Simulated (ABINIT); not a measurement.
# Ga2O3 (R-3c): changed settings of a GW run in ABINIT

Aim: change inputs of a GW run on Ga2O3 (R-3c) and see what moves.

Main program and level: ABINIT 10.8.3; PBE and many-body steps on it, plane waves.

**1. The structure**

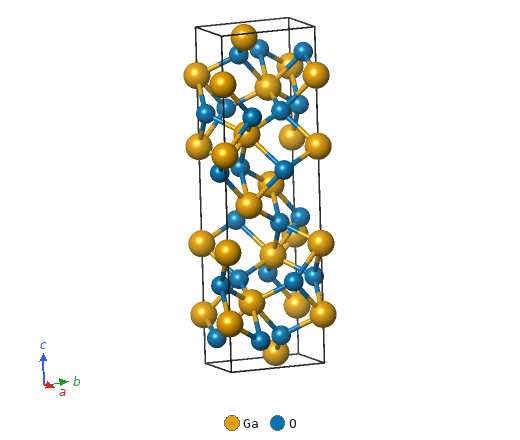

Start, viewed slightly off an axis; gallium orange, oxygen blue. This picture shows the conventional cell, with its axes. Some periodic images of atoms are drawn too.

The cell and positions are those that the Materials Project relaxed with its own functionals (PBE, PBE+U or r2SCAN), kept fixed. This is not the form that Ga2O3 usually takes at ambient conditions.

**2. Screening, 2×2×2 mesh, 92 bands, screening to 87.1 eV**

This step: ABINIT 10.8.3; RPA screening on PBE, plane waves, norm-conserving pseudopotentials.

The RPA dielectric matrix is built and inverted for each q.

The input, run.abi:

```
acell 3*1.0 Angstrom
rprim 
  2.498699193881 1.442624652211 4.483549768500
  -2.498699193881 1.442624652211 4.483549768500
  0.000000000000 -2.885249304422 4.483549768500
ntypat 2
znucl 31 8
natom 10
typat 1 1 1 1 2 2 2 2 2 2
xred 
  0.855585580000 0.855585580000 0.855585580000
  0.644414420000 0.644414420000 0.644414420000
  0.144414420000 0.144414420000 0.144414420000
  0.355585580000 0.355585580000 0.355585580000
  0.750000000000 0.446832820000 0.053167180000
  0.446832820000 0.053167180000 0.750000000000
  0.053167180000 0.750000000000 0.446832820000
  0.250000000000 0.553167180000 0.946832820000
  0.946832820000 0.250000000000 0.553167180000
  0.553167180000 0.946832820000 0.250000000000
pp_dirpath "pseudos"
pseudos "Ga.upf, O.upf"
ecut 45
ngkpt 2 2 2
nshiftk 1
shiftk 0 0 0
kptopt 1
chksymbreak 0
istwfk *1
occopt 1
irdwfk 1
optdriver 3
nband 92
ecuteps 3.2
inclvkb 2
awtr 1
symchi 1
indata_prefix "in"
outdata_prefix "out"
tmpdata_prefix "tmp"
```

Run with:

```
> OMP_NUM_THREADS=1 mpirun -n 4 abinit run.abi > log
```

The log of the run:

```text
.Version 10.8.3 of ABINIT. v10.8.2 released Aug 2026.

 Symmetries : space group R-3 c (#167); Bravais hR (rhombohedral)
[... echo of the input left out ...]
== DATASET  1 ==================================================================
-   mpi_nproc: 4, omp_nthreads: 1 (-1 if OMP is not activated)

--- !DatasetInfo
iteration_state: {dtset: 1, }
dimensions: {natom: 10, nkpt: 4, mband: 92, nsppol: 1, nspinor: 1, nspden: 1, mpw: 9454, }
cutoff_energies: {ecut:  45.0, pawecutdg:  -1.0, }
electrons: {nelect:   1.20000000E+02, charge:   0.00000000E+00, occopt:   1.00000000E+00, tsmear:   1.00000000E-02, }

 SCREENING: Calculation of the susceptibility and dielectric matrices

 Based on a program developped by R.W. Godby, V. Olevano, G. Onida, and L. Reining.
 Incorporated in ABINIT by V. Olevano, G.-M. Rignanese, and M. Torrent.
.Using double precision arithmetic ; gwpc =  8

[... cell and pseudopotentials left out ...]
--------------------------------------------------------------------------------

 ==== K-mesh for the wavefunctions ====
 Number of points in the irreducible wedge :     4
[... list of points left out ...]
 Together with 12 symmetry operations and time-reversal symmetry
 yields     8 points in the full Brillouin Zone.

 ==== Q-mesh for the screening function ====
 Number of points in the irreducible wedge :     4
[... list of points left out ...]
 Together with 12 symmetry operations and time-reversal symmetry
 yields     8 points in the full Brillouin Zone.

 setmesh: FFT mesh size selected  =    40x   40x   40
          total number of points  =        64000

 vcoul_init : cutoff-mode = AUXILIARY_FUNCTION
 q-points for optical limit:   1
     1)      0.000010    0.000020    0.000030

- screening: taking advantage of time-reversal symmetry
- Maximum band index for partially occupied states nbvw = 60
- Remaining bands to be divided among processors   nbcw = 32
- Number of bands treated by each node ~8

 Number of electrons calculated from density =  120.0000; Expected =  120.0000
 average of density, n =  0.183377
 r_s =    1.0919
 omega_plasma =   41.3074 [eV]

 calculating chi0 at frequencies [eV] :
  1    0.000000E+00    0.000000E+00
  2    0.000000E+00    4.130738E+01

--------------------------------------------------------------------------------
  q-point number  1        q = ( 0.000000, 0.000000, 0.000000) [r.l.u.]
--------------------------------------------------------------------------------
[... chi0 elements left out ...]
 For q-point:  0.000010 0.000020 0.000030
  dielectric constant =   4.8574
  dielectric constant without local fields =   4.9564

  Average fulfillment of the sum rule on Im[epsilon] for q-point    1 :     13.27  [%]
[... wings left out ...]
  q-point number  2        q = ( 0.500000, 0.000000, 0.000000) [r.l.u.]
--------------------------------------------------------------------------------
[... chi0 elements left out ...]
  Average fulfillment of the sum rule on Im[epsilon] for q-point    2 :     17.49  [%]

 [... 2 further q-points ...]
```

Run time: 27 s. Hardware: 4 MPI ranks of Arm Neoverse V2, shared host; peak memory 2 GiB; 1.8 min of CPU time.

This step gave:

* ε∞ with local fields, on this mesh, along the program's q direction: 4.857
* the same without local fields: 4.956
* plasma frequency: 41.31 eV
* plane waves in the screening matrix: 175

Local fields lower ε∞ by 2 %. On a Γ-centred mesh this coarse the value itself is usually too large, while a short band sum pulls it down.

**3. Base**

The self-energy is evaluated for the states that the input lists, and the levels follow from it, in one-shot runs by the linearised quasiparticle equation.

This step: G0W0 on PBE, plane waves, norm-conserving pseudopotentials.

run.abi: that of step 2 with these lines changed.

```diff
@@ -31,8 +31,17 @@
 irdwfk 1
-optdriver 3
+optdriver 4
 nband 92
+gwcalctyp 0
+ecutsigx 45
+symsigma 1
+nkptgw 2
+kptgw 
+  0.5000000000 0.5000000000 0.0000000000
+  0.0000000000 0.0000000000 0.0000000000
+bdgw 
+  59 62
+  59 62
 ecuteps 3.2
-inclvkb 2
-awtr 1
-symchi 1
+irdscr 1
+ppmodel 1
 indata_prefix "in"
```

The log of the run:

```text
.Version 10.8.3 of ABINIT. v10.8.2 released Aug 2026.

 Symmetries : space group R-3 c (#167); Bravais hR (rhombohedral)
[... echo of the input left out ...]
== DATASET  1 ==================================================================
-   mpi_nproc: 4, omp_nthreads: 1 (-1 if OMP is not activated)

--- !DatasetInfo
iteration_state: {dtset: 1, }
dimensions: {natom: 10, nkpt: 4, mband: 92, nsppol: 1, nspinor: 1, nspden: 1, mpw: 9454, }
cutoff_energies: {ecut:  45.0, pawecutdg:  -1.0, }
electrons: {nelect:   1.20000000E+02, charge:   0.00000000E+00, occopt:   1.00000000E+00, tsmear:   1.00000000E-02, }

 SIGMA: Calculation of the GW corrections

 Based on a program developped by R.W. Godby, V. Olevano, G. Onida, and L. Reining.
 Incorporated in ABINIT by V. Olevano, G.-M. Rignanese, and M. Torrent.
.Using double precision arithmetic ; gwpc =  8

[... cell and pseudopotentials left out ...]
--------------------------------------------------------------------------------

 ==== K-mesh for the wavefunctions ====
 Number of points in the irreducible wedge :     4
[... list of points left out ...]
 Together with 12 symmetry operations and time-reversal symmetry
 yields     8 points in the full Brillouin Zone.

 ==== Q-mesh for screening function ====
 Number of points in the irreducible wedge :     4
[... list of points left out ...]
 Together with 12 symmetry operations and time-reversal symmetry
 yields     8 points in the full Brillouin Zone.

 vcoul_init : cutoff-mode = AUXILIARY_FUNCTION
 q-points for optical limit:   1
     1)      0.000010    0.000020    0.000030
 setmesh: FFT mesh size selected  =    64x   64x   64
          total number of points  =       262144

 Number of electrons calculated from density =  120.0000; Expected =  120.0000
 average of density, n =  0.183377
 r_s =    1.0919
 omega_plasma =   41.3074 [eV]

 === KS Band Gaps ===
  >>>> For spin  1
   Minimum direct gap =   3.0665 [eV], located at k-point      :   0.0000  0.0000  0.0000
   Fundamental gap    =   2.9629 [eV], Top of valence bands at :   0.5000  0.5000  0.0000
                                       Bottom of conduction at :   0.0000  0.0000  0.0000
 SIGMA fundamental parameters:
 PLASMON POLE MODEL  1
 number of plane-waves for SigmaX                 9445
 number of plane-waves for SigmaC and W            175
 number of plane-waves for wavefunctions          9445
 number of bands                                    92
 number of independent spin polarizations            1
 number of spinorial components                      1
 number of k-points in IBZ                           4
 number of q-points in IBZ                           4
 number of symmetry operations                      12
 number of k-points in BZ                            8
 number of q-points in BZ                            8
 number of frequencies for dSigma/dE                 9
 frequency step for dSigma/dE [eV]                0.25
 number of omega for Sigma on real axis              0
 max omega for Sigma on real axis  [eV]           0.00
 zcut for avoiding poles [eV]                     0.10

 EPSILON^-1 parameters (SCR file):
 dimension of the eps^-1 matrix on file            175
 dimension of the eps^-1 matrix used               175
 number of plane-waves for wavefunctions          9445
 number of bands                                    92
 number of q-points in IBZ                           4
 number of frequencies                               2
 number of real frequencies                          1
 number of imag frequencies                          1

 matrix elements of self-energy operator (all in [eV])

 Perturbative Calculation

--- !SelfEnergy_ee
iteration_state: {dtset: 1, }
kpoint     : [   0.500,    0.500,    0.000, ]
spin       : 1
KS_gap     :    6.680
QP_gap     :    8.947
Delta_QP_KS:    2.267
data: !SigmaeeData |
     Band     E0 <VxcDFT>   SigX SigC(E0)      Z dSigC/dE  Sig(E)    E-E0       E
       59   5.594 -21.402 -26.059   4.963   0.796  -0.256 -21.159   0.243   5.837
       60   5.700 -21.147 -25.902   5.047   0.795  -0.257 -20.915   0.232   5.932
       61  12.380 -18.003 -12.365  -2.641   0.834  -0.199 -15.504   2.499  14.880
       62  12.577 -18.295 -12.612  -2.507   0.831  -0.204 -15.657   2.638  15.215

--- !SelfEnergy_ee
iteration_state: {dtset: 1, }
kpoint     : [   0.000,    0.000,    0.000, ]
spin       : 1
KS_gap     :    3.066
QP_gap     :    4.633
Delta_QP_KS:    1.567
data: !SigmaeeData |
     Band     E0 <VxcDFT>   SigX SigC(E0)      Z dSigC/dE  Sig(E)    E-E0       E
       59   5.597 -20.676 -25.396   5.053   0.794  -0.259 -20.412   0.264   5.861
       60   5.597 -20.676 -25.396   5.053   0.794  -0.259 -20.412   0.264   5.861
       61   8.663 -16.160 -11.475  -2.525   0.848  -0.180 -14.329   1.831  10.494
       62  12.517 -17.531 -11.803  -2.553   0.838  -0.194 -14.871   2.660  15.177

== END DATASET(S) ==============================================================
================================================================================

 -outvars: echo values of variables after computation  --------
           etotal      0.0000000000E+00
            nband          92
             nkpt           4
          spgroup         167
 [... the other variables as echoed above ...]

 Calculation completed.
```

The job ended after 5.8 s (4 MPI ranks; peak memory 1.6 GiB; 23 s of CPU time).

Numbers from this step:

```yaml
g0w0_gap_on_the_points_computed: 4.562 eV
starting_gap_on_the_mesh: 2.963 eV
k_of_the_valence_top: 0.5, 0.5, 0
k_of_the_conduction_bottom: 0, 0, 0
z_at_the_valence_top: 0.795
z_at_the_conduction_bottom: 0.848
least_direct_g0w0_gap_on_the_computed_points: 4.633 eV
```

The gap on the mesh goes from 2.96 eV to 4.56 eV, a correction of +1.60 eV.

**4. Exchange cutoff**

run.abi: that of step 3 with these lines changed.

```diff
@@ -34,3 +34,3 @@
 gwcalctyp 0
-ecutsigx 45
+ecutsigx 13.5
 symsigma 1
```

The log of the run:

```text
.Version 10.8.3 of ABINIT. v10.8.2 released Aug 2026.

 Symmetries : space group R-3 c (#167); Bravais hR (rhombohedral)
[... echo of the input left out ...]
== DATASET  1 ==================================================================
-   mpi_nproc: 4, omp_nthreads: 1 (-1 if OMP is not activated)

--- !DatasetInfo
iteration_state: {dtset: 1, }
dimensions: {natom: 10, nkpt: 4, mband: 92, nsppol: 1, nspinor: 1, nspden: 1, mpw: 9454, }
cutoff_energies: {ecut:  45.0, pawecutdg:  -1.0, }
electrons: {nelect:   1.20000000E+02, charge:   0.00000000E+00, occopt:   1.00000000E+00, tsmear:   1.00000000E-02, }

 SIGMA: Calculation of the GW corrections

 Based on a program developped by R.W. Godby, V. Olevano, G. Onida, and L. Reining.
 Incorporated in ABINIT by V. Olevano, G.-M. Rignanese, and M. Torrent.
.Using double precision arithmetic ; gwpc =  8

[... cell and pseudopotentials left out ...]
--------------------------------------------------------------------------------

 ==== K-mesh for the wavefunctions ====
 Number of points in the irreducible wedge :     4
[... list of points left out ...]
 Together with 12 symmetry operations and time-reversal symmetry
 yields     8 points in the full Brillouin Zone.

 ==== Q-mesh for screening function ====
 Number of points in the irreducible wedge :     4
[... list of points left out ...]
 Together with 12 symmetry operations and time-reversal symmetry
 yields     8 points in the full Brillouin Zone.

 vcoul_init : cutoff-mode = AUXILIARY_FUNCTION
 q-points for optical limit:   1
     1)      0.000010    0.000020    0.000030
 setmesh: FFT mesh size selected  =    48x   48x   48
          total number of points  =       110592

 Number of electrons calculated from density =  120.0000; Expected =  120.0000
[...]
number of omega for Sigma on real axis              0
 max omega for Sigma on real axis  [eV]           0.00
 zcut for avoiding poles [eV]                     0.10

 EPSILON^-1 parameters (SCR file):
 dimension of the eps^-1 matrix on file            175
 dimension of the eps^-1 matrix used               175
 number of plane-waves for wavefunctions          9445
 number of bands                                    92
 number of q-points in IBZ                           4
 number of frequencies                               2
 number of real frequencies                          1
 number of imag frequencies                          1

 matrix elements of self-energy operator (all in [eV])

 Perturbative Calculation

--- !SelfEnergy_ee
iteration_state: {dtset: 1, }
kpoint     : [   0.500,    0.500,    0.000, ]
spin       : 1
KS_gap     :    6.680
QP_gap     :    9.061
Delta_QP_KS:    2.381
data: !SigmaeeData |
     Band     E0 <VxcDFT>   SigX SigC(E0)      Z dSigC/dE  Sig(E)    E-E0       E
       59   5.594 -21.402 -25.497   4.963   0.796  -0.256 -20.711   0.691   6.285
       60   5.700 -21.147 -25.407   5.047   0.795  -0.257 -20.521   0.626   6.326
       61  12.380 -18.003 -11.757  -2.641   0.834  -0.199 -14.997   3.007  15.387
[...]
--- !SelfEnergy_ee
iteration_state: {dtset: 1, }
kpoint     : [   0.000,    0.000,    0.000, ]
spin       : 1
KS_gap     :    3.066
QP_gap     :    4.731
Delta_QP_KS:    1.665
data: !SigmaeeData |
     Band     E0 <VxcDFT>   SigX SigC(E0)      Z dSigC/dE  Sig(E)    E-E0       E
[...]
61   8.663 -16.160 -11.013  -2.525   0.848  -0.180 -13.938   2.223  10.886
       62  12.517 -17.531 -11.099  -2.553   0.838  -0.194 -14.281   3.250  15.767

== END DATASET(S) ==============================================================
================================================================================

 -outvars: echo values of variables after computation  --------
           etotal      0.0000000000E+00
            nband          92
             nkpt           4
          spgroup         167
 [... the other variables as echoed above ...]

 Calculation completed.
```

The job ended after 5 s (4 MPI ranks; peak memory 1.4 GiB; 20 s of CPU time).

This step gave:

```yaml
g0w0_gap_on_the_points_computed: 4.56 eV
starting_gap_on_the_mesh: 2.963 eV
k_of_the_valence_top: 0.5, 0.5, 0
k_of_the_conduction_bottom: 0, 0, 0
z_at_the_valence_top: 0.795
z_at_the_conduction_bottom: 0.848
least_direct_g0w0_gap_on_the_computed_points: 4.731 eV
```

**5. Scissors in G**

run.abi: that of step 4 with these lines changed.

```diff
@@ -34,3 +34,3 @@
 gwcalctyp 0
-ecutsigx 13.5
+ecutsigx 45
 symsigma 1
@@ -46,2 +46,3 @@
 ppmodel 1
+mbpt_sciss 1.0 eV
 indata_prefix "in"
```

The log of the run:

```text
.Version 10.8.3 of ABINIT. v10.8.2 released Aug 2026.

 Symmetries : space group R-3 c (#167); Bravais hR (rhombohedral)
[... echo of the input left out ...]
== DATASET  1 ==================================================================
-   mpi_nproc: 4, omp_nthreads: 1 (-1 if OMP is not activated)

--- !DatasetInfo
iteration_state: {dtset: 1, }
dimensions: {natom: 10, nkpt: 4, mband: 92, nsppol: 1, nspinor: 1, nspden: 1, mpw: 9454, }
cutoff_energies: {ecut:  45.0, pawecutdg:  -1.0, }
electrons: {nelect:   1.20000000E+02, charge:   0.00000000E+00, occopt:   1.00000000E+00, tsmear:   1.00000000E-02, }

 SIGMA: Calculation of the GW corrections

 Based on a program developped by R.W. Godby, V. Olevano, G. Onida, and L. Reining.
 Incorporated in ABINIT by V. Olevano, G.-M. Rignanese, and M. Torrent.
.Using double precision arithmetic ; gwpc =  8

[... cell and pseudopotentials left out ...]
--------------------------------------------------------------------------------

 ==== K-mesh for the wavefunctions ====
 Number of points in the irreducible wedge :     4
[... list of points left out ...]
 Together with 12 symmetry operations and time-reversal symmetry
 yields     8 points in the full Brillouin Zone.

 ==== Q-mesh for screening function ====
 Number of points in the irreducible wedge :     4
[... list of points left out ...]
 Together with 12 symmetry operations and time-reversal symmetry
 yields     8 points in the full Brillouin Zone.

 vcoul_init : cutoff-mode = AUXILIARY_FUNCTION
 q-points for optical limit:   1
     1)      0.000010    0.000020    0.000030
 setmesh: FFT mesh size selected  =    64x   64x   64
          total number of points  =       262144

 Number of electrons calculated from density =  120.0000; Expected =  120.0000
[...]
max omega for Sigma on real axis  [eV]           0.00
 zcut for avoiding poles [eV]                     0.10
 scissor energy [eV]                              1.00

 EPSILON^-1 parameters (SCR file):
 dimension of the eps^-1 matrix on file            175
 dimension of the eps^-1 matrix used               175
 number of plane-waves for wavefunctions          9445
 number of bands                                    92
 number of q-points in IBZ                           4
 number of frequencies                               2
 number of real frequencies                          1
 number of imag frequencies                          1

 matrix elements of self-energy operator (all in [eV])

 Perturbative Calculation

--- !SelfEnergy_ee
iteration_state: {dtset: 1, }
kpoint     : [   0.500,    0.500,    0.000, ]
spin       : 1
KS_gap     :    6.680
QP_gap     :    9.064
Delta_QP_KS:    2.384
data: !SigmaeeData |
     Band     E0 <VxcDFT>   SigX SigC(E0)      Z dSigC/dE  Sig(E)    E-E0       E
       59   5.594 -21.402 -26.059   4.989   0.797  -0.254 -21.137   0.264   5.858
       60   5.700 -21.147 -25.902   5.072   0.796  -0.256 -20.894   0.252   5.953
       61  12.380 -18.003 -12.365  -2.679   0.835  -0.197 -15.367   2.636  15.017
[...]
--- !SelfEnergy_ee
iteration_state: {dtset: 1, }
kpoint     : [   0.000,    0.000,    0.000, ]
spin       : 1
KS_gap     :    3.066
QP_gap     :    4.736
Delta_QP_KS:    1.670
data: !SigmaeeData |
     Band     E0 <VxcDFT>   SigX SigC(E0)      Z dSigC/dE  Sig(E)    E-E0       E
[...]
61   8.663 -16.160 -11.475  -2.561   0.849  -0.178 -14.206   1.955  10.618
       62  12.517 -17.531 -11.803  -2.592   0.839  -0.191 -14.738   2.793  15.310

== END DATASET(S) ==============================================================
================================================================================

 -outvars: echo values of variables after computation  --------
           etotal      0.0000000000E+00
            nband          92
             nkpt           4
          spgroup         167
 [... the other variables as echoed above ...]

 Calculation completed.
```

Elapsed: 5.8 s, on 4 MPI ranks; peak memory 1.6 GiB.

This step gave:

```
G0W0 gap on the points computed              : 4.665 eV
starting gap on the mesh                     : 2.963 eV
k of the valence top                         : 0.5, 0.5, 0
k of the conduction bottom                   : 0, 0, 0
Z at the valence top                         : 0.796
Z at the conduction bottom                   : 0.849
least direct G0W0 gap on the computed points : 4.736 eV
```

(Continued in part 2 of 2.)

[Paths, hosts, dates, memory and timing lines, banners, echoed tables and standing remarks are left out of the program output.]

[Logs are printed without paths, hosts, clocks, repeated set-up lines and the standing remarks that a program may print on its own settings, such as how far it seeks lower states.]

[Runs of the session that timed out or met a known fault of the program may be left out.]

[Hosts, paths, dates, database ids (printed as entryN), source tags and the programs' standing remarks are cut or masked in the printed files.]

[G0W0 gaps are taken among the corrected bands and points alone; a level outside them can change the order at an edge.]

[Where the unnamed code stands beside ABINIT at settings called matched, ABINIT's density can come from a denser mesh and the files from another edition; pairs whose starting gaps differed by over 0.03 eV were left out, so agreement reads better than it is.]
